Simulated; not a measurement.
# Al$_{24}$SiH$_{2}$: geometry relaxation (part 1 of 3)

The run: geometry relaxation of Al$_{24}$SiH$_{2}$ (slab, 27 atoms in the cell). Method and program: DFT PBE+D3(BJ), scalar-relativistic, plane waves, PAW, no spin polarisation.

The structure derives from an entry of the Crystallography Open Database. The input holds or restrains some coordinates. Forces given for the steps count only the free coordinates. It belongs to a series of runs on one base structure; here: SiH2 put at a bridge Al-Al site.

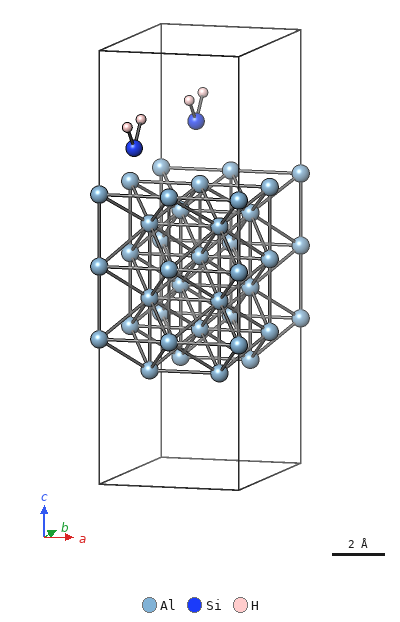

The input geometry (ball-and-stick view of the cell of the calculation, with the vacuum cut short, seen slightly off an axis). An atom can appear more than once, as a periodic image.

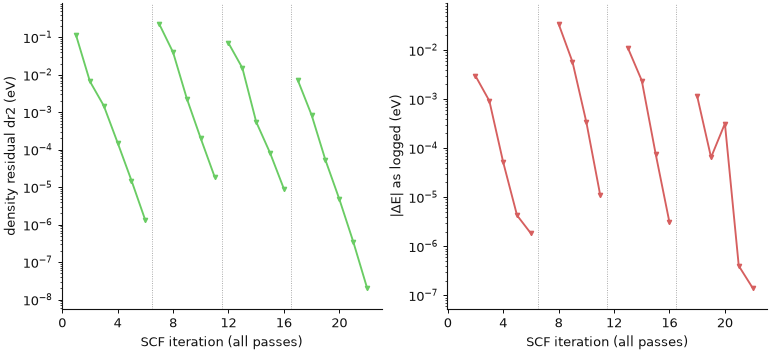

Convergence of the self-consistent field: density residual dr2 and size of the energy change against the SCF iteration. The dotted lines part the SCF passes of the relaxation: geometry steps, rejected trials and re-solves on a re-selected basis. The passes take 6, 5, 5 and 6 iterations.

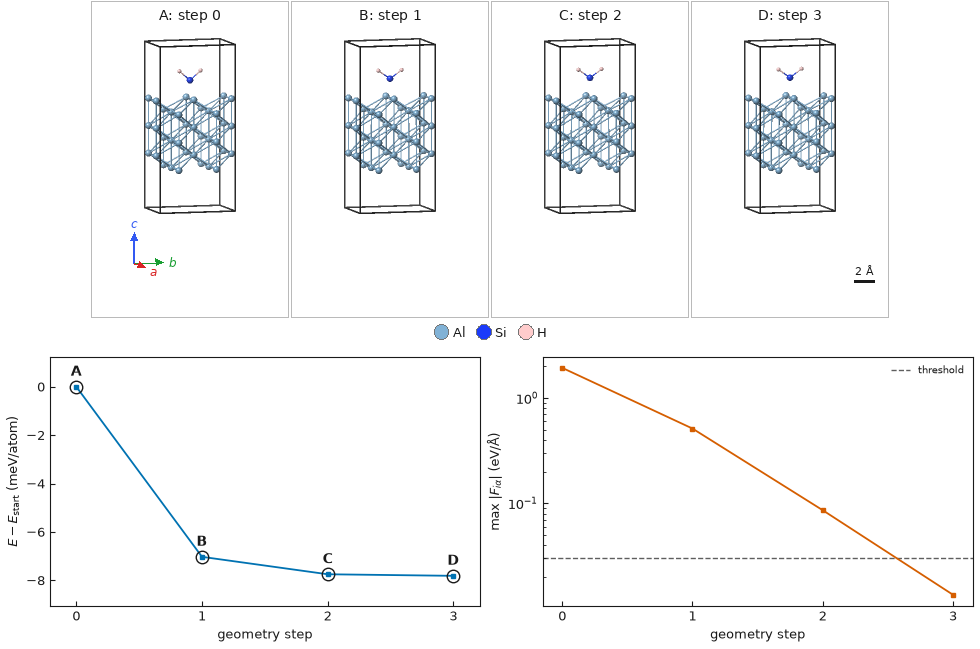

Frames of the restrained relaxation (ball-and-stick view of the cell of the calculation, with the vacuum cut short (origin shifted), seen slightly off an axis) above the curves, on which the letters mark them (the first geometry is step 0 here and step 1 in the log).

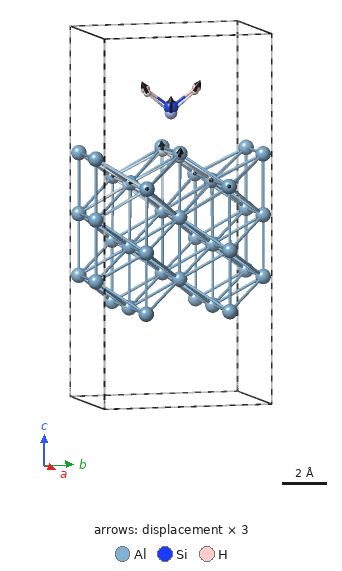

Start (faint) and end (solid) with the displacements as black arrows, magnified 3 times (ball-and-stick view of the cell of the calculation, with the vacuum cut short (origin shifted), seen slightly off an axis). After 3 geometry steps the energy has fallen by 7.8 meV per atom. Largest force component: 1.9 eV/Å at the start, 0.014 eV/Å at the end. Si25 moves most: 0.27 Å. By element the largest moves are Si 0.27 Å, H 0.20 Å, Al 0.16 Å. The cell stays as it was. Among the contacts that change: Al13–Al24 2.802 → 2.937 Å, Al22–Al24 2.816 → 2.919 Å, Al14–Al17 2.850 → 2.909 Å, Al10–Al19 2.895 → 2.941 Å. Among the angles that change: H26–Si25–H27 100.0° → 108.8°. (Atoms are counted from 1 in the order of the input.)

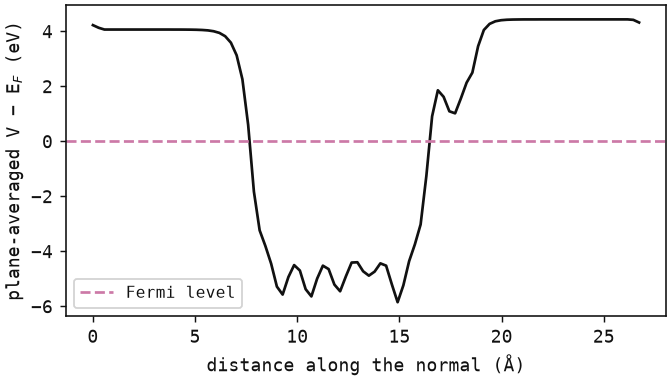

Plane average of the electrostatic potential energy of an electron across the cell, from the Fermi level. The vacuum level lies 4.43 eV above the Fermi level on the upper side and 4.06 eV on the lower.

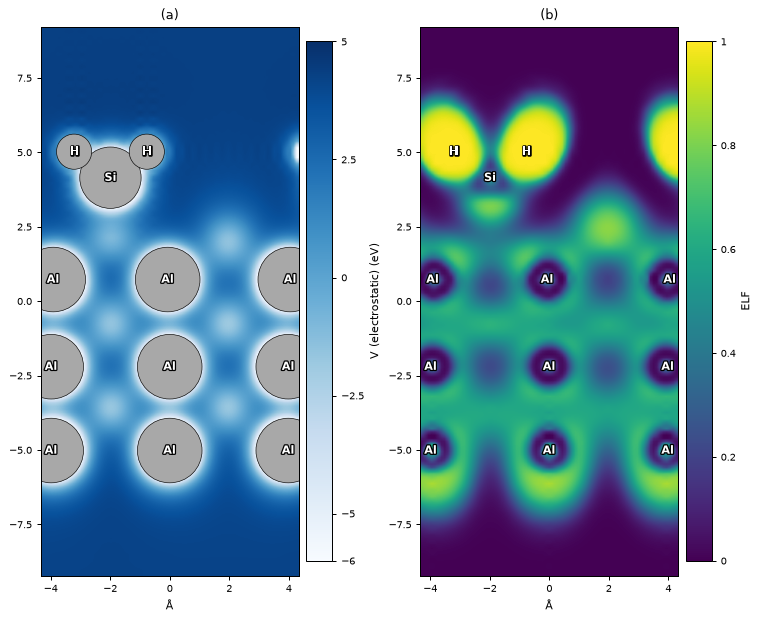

(a) electrostatic potential (local pseudopotential plus Hartree) felt by an electron; (b) ELF on the (100) plane of the calculation cell, a cut from vacuum to vacuum. Grey discs, where drawn, cover atomic cores. The section cuts through Al, Si and H sites. Si–H (1.50 Å): the ELF climbs to about 1 towards the hydrogen, as it does in any bond to H (a covalent bond by its length). Al–Al (2.82 Å): the ELF is about 0.60 at the midpoint. Al–Al (2.93 Å): the ELF peaks at about 0.60 between the atoms. In a PAW calculation such maps are meaningful between the atoms, not at the nuclei.

These pictures come from the run below.

### Input
```yaml
crystal:
  lattice:
    - [5.6324246406, 0.0, 0.0]
    - [0.0, 7.9654513158, 0.0]
    - [0.0, 0.0, 27.0047122153]
  atoms:
    - { symbol: Al, position: [0.25, 0.25, 0.3147598809] }
    - { symbol: Al, position: [0.25, 0.75, 0.3147598809] }
    - { symbol: Al, position: [0.75, 0.25, 0.3147598809] }
    - { symbol: Al, position: [0.75, 0.75, 0.3147598809] }
    - { symbol: Al, position: [0.5, 0.5, 0.3669028606] }
    - { symbol: Al, position: [0.5, 0.0, 0.3669028606] }
    - { symbol: Al, position: [0.0, 0.5, 0.3669028606] }
    - { symbol: Al, position: [0.0, 0.0, 0.3669028606] }
    - { symbol: Al, position: [0.75, 0.75, 0.4190458403] }
    - { symbol: Al, position: [0.75, 0.25, 0.4190458403] }
    - { symbol: Al, position: [0.25, 0.75, 0.4190458403] }
    - { symbol: Al, position: [0.25, 0.25, 0.4190458403] }
    - { symbol: Al, position: [0.0, 0.0, 0.4716658395] }
    - { symbol: Al, position: [0.0, 0.5, 0.4716658395] }
    - { symbol: Al, position: [0.5, 0.0, 0.4716658395] }
    - { symbol: Al, position: [0.5, 0.5, 0.4716658395] }
    - { symbol: Al, position: [0.25, 0.25, 0.5262406844] }
    - { symbol: Al, position: [0.25, 0.75, 0.5262406844] }
    - { symbol: Al, position: [0.75, 0.25, 0.5262406844] }
    - { symbol: Al, position: [0.75, 0.75, 0.5262406844] }
    - { symbol: Al, position: [0.5, 0.5, 0.575408185] }
    - { symbol: Al, position: [0.5, 0.0, 0.575408185] }
    - { symbol: Al, position: [0.0, 0.5, 0.575408185] }
    - { symbol: Al, position: [0.0, 0.0, 0.575408185] }
    - { symbol: Si, position: [0.25, 1.0, 0.6442850531] }
    - { symbol: H, position: [0.2353918763, 1.1438860179, 0.6799892445] }
    - { symbol: H, position: [0.2646081237, 0.8561139821, 0.6799892445] }
basis:
  ecutwfc: 420
kpoints:
  mp_grid: { grid: [5, 4, 1] }
hamiltonian:
  xc: pbe
  dispersion: d3bj
scf:
  occupations: { method: gaussian, width: 0.1 }
output:
  forces: true
  eigenvalues: true
  write_density: true
  write_potential: true
  elf: true
  volumetric_format: npy
relax:
  adjacent_minimum: "off"
  f_tol: 0.03
  max_steps: 70
  constraints: [{ sites: [0, 1, 2, 3, 4, 5, 6, 7, 8, 9, 10, 11] }]
efield:
  axis: 3
  dipole_correction: true
  ramp_width: 0.04
```

Run as:
```bash
dft run input.yaml --threads 4 --pin off --max-ram 10240MiB --backend cpu --events-out ev --progress --plain --runs-dir out
```

### The program's output
```
Engine: dft, x86_64-unknown-linux-gnu
Pseudopotentials: kind: paw
Pseudopotential: Al, paw, valence charge 3, recommended cutoff 420 eV (normal), Al.paw
Pseudopotential: Si, paw, valence charge 4, recommended cutoff 420 eV (normal), Si.paw
Pseudopotential: H, paw, valence charge 1, recommended cutoff 420 eV (normal), H.paw
Functional definition: PBE
  parameter kappa = 0.804
  parameter beta = 0.06672455060314922
  exchange = pbe_x(kappa = kappa, mu = beta*pi^2/3)
  correlation = pbe_c(beta = beta)
Crystal: 27 atoms, lattice volume = 1211.561 Å³
Basis set: ecut = 420 eV, 23675 PW (Γ), exchange–correlation on 80×108×384 points (8 copies of the dense FFT grid, shifted against one another)
Bands: 66, of which v1, the nominal top of the filled ones, is band 39 counted from 1 (38 counted from 0)
Symmetry: 2 space group operations
Space group: P2 (ITA 3), of the structure as read, at distance tolerance 1.1e-4 Å
k-points: 11 of 20
Non-local potential: Al, projectors of the file, l = 0: 2, l = 1: 2, l = 2: 1
Non-local potential: Si, projectors of the file, l = 0: 2, l = 1: 2, l = 2: 2
Non-local potential: H, projectors of the file, l = 0: 2, l = 1: 1
PAW form: soft (Blöchl's): semilocal exchange-correlation on the pseudo side does not see the compensation charge
PAW one-centre angular grid: Al, 110 points (default); XC on 64 Gauss nodes
PAW one-centre angular grid: Si, 110 points (default); XC on 64 Gauss nodes
PAW one-centre angular grid: H, 110 points (default); XC on 64 Gauss nodes
Initial density: superposition of atomic densities (neutral atoms: chi_scale 0, normalization atom), corrected by the library's trained network
Initial wavefunctions: pseudopotential atomic-orbital guess
Functional: x = pbe(κ = 0.804, μ = 0.2195149727645171), c = pbe(β = 0.06672455060314922)
SCF iter   1: F=—  HF=-13567.864480 eV  |F-HF|=—  |Δ(HF+E_count)|=         —  Δρ=1.53e-3  dr2=1.14e-1  ethr=1.77e-3  p=-0.118 e·Å  D=-1.77e-2 V/Å  ΔV_dip=0.48 eV  dr2_dipole=7.88e-3  V_vac-E_F(+/−)=4.44/3.96 eV  ⟨swp⟩=9.6  Hψ=4513  notcnv=0  defer=24
efield: sawtooth ramp at fractional position 0.9774 (placed from the atoms, in the widest stretch of the axis that holds none; the zero of the levels goes with the place), width 0.0400; the density the first Hamiltonian is built on has a dipole p = -0.118 e·Å; the dipole correction subtracts the counter field D = -1.77e-2 V/Å, which shifts the + side's vacuum level by +0.48 eV against the − side's; the planar-averaged density in the ramp window peaks in size at 8.1e-6 e/Å³
preconditioner: auto → LDOS  [metal: Δε(μ)=0.021 eV  Ē_g=6.533 eV  σ=0.100 eV  W_gap=0.12  n_scr=112 (ndim 8)  ℏωp=9.4 eV  f_vac=0.537  D(μ)=14.17/eV (n_scr^D=72)  β→1.0]
SCF iter   2: F=—  HF=-13567.861514 eV  |F-HF|=—  |Δ(HF+E_count)|=   2.97e-3  Δρ=4.93e-4  dr2=6.69e-3  ethr=1.46e-4  p=-0.115 e·Å  D=-1.71e-2 V/Å  ΔV_dip=0.46 eV  dr2_dipole=5.83e-4  V_vac-E_F(+/−)=4.51/4.05 eV  ⟨swp⟩=2.5  Hψ=1263  notcnv=0  defer=45
SCF iter   3: F=—  HF=-13567.862437 eV  |F-HF|=—  |Δ(HF+E_count)|=   9.22e-4  Δρ=1.61e-4  dr2=1.50e-3  ethr=8.58e-6  p=-0.112 e·Å  D=-1.67e-2 V/Å  ΔV_dip=0.45 eV  dr2_dipole=1.06e-4  V_vac-E_F(+/−)=4.50/4.05 eV  ⟨swp⟩=2.0  Hψ=948  notcnv=0  defer=45
SCF iter   4: F=—  HF=-13567.862385 eV  |F-HF|=—  |Δ(HF+E_count)|=   5.17e-5  Δρ=4.68e-5  dr2=1.54e-4  ethr=1.92e-6  p=-0.112 e·Å  D=-1.67e-2 V/Å  ΔV_dip=0.45 eV  dr2_dipole=3.02e-5  V_vac-E_F(+/−)=4.50/4.05 eV  ⟨swp⟩=2.4  Hψ=1030  notcnv=0  defer=45
iter 5 did not close the SCF: its close was put off for the readings that it lacked (scf_convergence_deferred on its scf_iter line)
SCF iter   5: F=-13567.862377 eV  HF=-13567.862389 eV  |F-HF|=1.20e-5  |Δ(HF+E_count)|=   4.27e-6  Δρ=1.37e-5  dr2=1.51e-5  ethr=1.97e-7  p=-0.111 e·Å  D=-1.66e-2 V/Å  ΔV_dip=0.45 eV  dr2_dipole=4.29e-6  V_vac-E_F(+/−)=4.50/4.05 eV  ⟨swp⟩=2.6  Hψ=926  notcnv=0  defer=45
SCF iter   6: F=-13567.862391 eV  HF=-13567.862391 eV  |F-HF|=3.33e-7  |Δ(HF+E_count)|=   1.83e-6  Δρ=4.75e-6  dr2=1.31e-6  ethr=1.93e-8  p=-0.111 e·Å  D=-1.66e-2 V/Å  ΔV_dip=0.45 eV  dr2_dipole=3.58e-7  V_vac-E_F(+/−)=4.50/4.05 eV  ⟨swp⟩=38.3  Hψ=8737  notcnv=0
SCF 1 converged in 6 iterations: F = -13567.862391 eV  dr2 = 1.31e-6
  greatest PAW one-centre occupation: 0.644 electrons in one spin orbital (limit 2), on the Si atom at site 24 (counted from 0), in its partial waves of l = 0
relax step   1: F+E_penalty+E_count = -13567.86239068 eV  Δ(F+E_penalty+E_count) = +0.000e0 eV  max|allowed force component| = 1.937e0 eV/Å  Δτ_max = 0.0000 Å  (6 SCF iters, dr2 threshold 2.25e-5 eV, accepted)
Initial density: handed on by an earlier stage of this run
Initial wavefunctions: those handed on with the density
iter 1 solved again at ethr=3.35e-4 eV; its pass at ethr=3.10e-3 eV (dr2=2.61e-1 eV) is discarded
SCF iter   1: F=—  HF=-13568.092236 eV  |F-HF|=—  |Δ(HF+E_count)|=         —  Δρ=3.62e-3  dr2=2.28e-1  ethr=3.35e-4  p=-0.111 e·Å  D=-1.66e-2 V/Å  ΔV_dip=0.45 eV  dr2_dipole=2.88e-2  V_vac-E_F(+/−)=4.48/4.03 eV  ⟨swp⟩=1.9  Hψ=2582  notcnv=0  defer=182
efield: sawtooth ramp at fractional position 0.9774 (handed on by an earlier solve), width 0.0400; the density the first Hamiltonian is built on has a dipole p = -0.111 e·Å; the dipole correction subtracts the counter field D = -1.66e-2 V/Å, which shifts the + side's vacuum level by +0.45 eV against the − side's; the planar-averaged density in the ramp window peaks in size at 5.0e-7 e/Å³
preconditioner: auto → LDOS  [metal: Δε(μ)=0.011 eV  Ē_g=6.493 eV  σ=0.100 eV  W_gap=0.06  n_scr=112 (ndim 8)  ℏωp=9.4 eV  f_vac=0.532  D(μ)=14.29/eV (n_scr^D=72)  β→1.0]
SCF iter   2: F=—  HF=-13568.058216 eV  |F-HF|=—  |Δ(HF+E_count)|=   3.40e-2  Δρ=1.09e-3  dr2=4.00e-2  ethr=2.93e-4  p=-0.093 e·Å  D=-1.39e-2 V/Å  ΔV_dip=0.37 eV  dr2_dipole=8.57e-4  V_vac-E_F(+/−)=4.44/4.06 eV  ⟨swp⟩=2.1  Hψ=987  notcnv=0  defer=182
SCF iter   3: F=—  HF=-13568.052481 eV  |F-HF|=—  |Δ(HF+E_count)|=   5.74e-3  Δρ=2.30e-4  dr2=2.29e-3  ethr=5.13e-5  p=-0.082 e·Å  D=-1.23e-2 V/Å  ΔV_dip=0.33 eV  dr2_dipole=9.56e-8  V_vac-E_F(+/−)=4.39/4.06 eV  ⟨swp⟩=2.0  Hψ=1172  notcnv=0  defer=186
SCF iter   4: F=—  HF=-13568.052141 eV  |F-HF|=—  |Δ(HF+E_count)|=   3.40e-4  Δρ=6.74e-5  dr2=2.00e-4  ethr=2.93e-6  p=-0.083 e·Å  D=-1.24e-2 V/Å  ΔV_dip=0.33 eV  dr2_dipole=8.09e-8  V_vac-E_F(+/−)=4.40/4.06 eV  ⟨swp⟩=2.2  Hψ=1056  notcnv=0  defer=186
SCF iter   5: F=-13568.052140 eV  HF=-13568.052152 eV  |F-HF|=1.21e-5  |Δ(HF+E_count)|=   1.11e-5  Δρ=1.90e-5  dr2=1.90e-5  ethr=1.28e-7  p=-0.083 e·Å  D=-1.23e-2 V/Å  ΔV_dip=0.33 eV  dr2_dipole=4.11e-7  V_vac-E_F(+/−)=4.40/4.06 eV  ⟨swp⟩=37.7  Hψ=9311  notcnv=0
SCF 2 converged in 5 iterations: F = -13568.052140 eV  dr2 = 1.90e-5
  greatest PAW one-centre occupation: 0.636 electrons in one spin orbital (limit 2), on the Si atom at site 24 (counted from 0), in its partial waves of l = 0
relax step   2: F+E_penalty+E_count = -13568.05213998 eV  Δ(F+E_penalty+E_count) = -1.897e-1 eV  max|allowed force component| = 5.138e-1 eV/Å  Δτ_max = 0.1582 Å  (5 SCF iters, dr2 threshold 1.00e-4 eV, accepted)
SCF iter   1: F=—  HF=-13568.085110 eV  |F-HF|=—  |Δ(HF+E_count)|=         —  Δρ=2.69e-3  dr2=7.03e-2  ethr=1.13e-3  p=-0.083 e·Å  D=-1.23e-2 V/Å  ΔV_dip=0.33 eV  dr2_dipole=5.28e-5  V_vac-E_F(+/−)=4.39/4.06 eV  ⟨swp⟩=2.5  Hψ=1452  notcnv=0  defer=189
efield: sawtooth ramp at fractional position 0.9774 (handed on by an earlier solve), width 0.0400; the density the first Hamiltonian is built on has a dipole p = -0.083 e·Å; the dipole correction subtracts the counter field D = -1.23e-2 V/Å, which shifts the + side's vacuum level by +0.33 eV against the − side's; the planar-averaged density in the ramp window peaks in size at 3.6e-7 e/Å³
preconditioner: auto → LDOS  [metal: Δε(μ)=0.022 eV  Ē_g=6.494 eV  σ=0.100 eV  W_gap=0.12  n_scr=112 (ndim 8)  ℏωp=9.4 eV  f_vac=0.531  D(μ)=13.49/eV (n_scr^D=60)  β→1.0]
SCF iter   2: F=—  HF=-13568.074066 eV  |F-HF|=—  |Δ(HF+E_count)|=   1.10e-2  Δρ=5.95e-4  dr2=1.53e-2  ethr=9.01e-5  p=-0.105 e·Å  D=-1.57e-2 V/Å  ΔV_dip=0.43 eV  dr2_dipole=6.87e-4  V_vac-E_F(+/−)=4.49/4.07 eV  ⟨swp⟩=3.0  Hψ=1249  notcnv=0  defer=189
SCF iter   3: F=—  HF=-13568.071676 eV  |F-HF|=—  |Δ(HF+E_count)|=   2.39e-3  Δρ=1.39e-4  dr2=5.54e-4  ethr=1.96e-5  p=-0.089 e·Å  D=-1.33e-2 V/Å  ΔV_dip=0.36 eV  dr2_dipole=5.58e-5  V_vac-E_F(+/−)=4.42/4.06 eV  ⟨swp⟩=2.0  Hψ=937  notcnv=0  defer=189
SCF iter   4: F=—  HF=-13568.071598 eV  |F-HF|=—  |Δ(HF+E_count)|=   7.71e-5  Δρ=3.70e-5  dr2=8.25e-5  ethr=7.10e-7  p=-0.090 e·Å  D=-1.35e-2 V/Å  ΔV_dip=0.36 eV  dr2_dipole=9.19e-6  V_vac-E_F(+/−)=4.43/4.07 eV  ⟨swp⟩=3.0  Hψ=1171  notcnv=0  defer=189
SCF iter   5: F=-13568.071588 eV  HF=-13568.071595 eV  |F-HF|=7.19e-6  |Δ(HF+E_count)|=   3.06e-6  Δρ=1.13e-5  dr2=9.03e-6  ethr=2.12e-8  p=-0.090 e·Å  D=-1.35e-2 V/Å  ΔV_dip=0.36 eV  dr2_dipole=9.04e-7  V_vac-E_F(+/−)=4.43/4.07 eV  ⟨swp⟩=36.2  Hψ=9524  notcnv=0
SCF 3 converged in 5 iterations: F = -13568.071588 eV  dr2 = 9.03e-6
relax step   3: F+E_penalty+E_count = -13568.07158814 eV  Δ(F+E_penalty+E_count) = -1.945e-2 eV  max|allowed force component| = 8.612e-2 eV/Å  Δτ_max = 0.1021 Å  (5 SCF iters, dr2 threshold 1.65e-5 eV, accepted)
```

Run time: the PBE+D3(BJ) relaxation behind this (27 atoms in its input) needed 57 s on 4 threads of Intel Xeon 6975P-C (Granite Rapids), with a peak memory of 2.3 GiB. The host was shared, and the program was a development build.
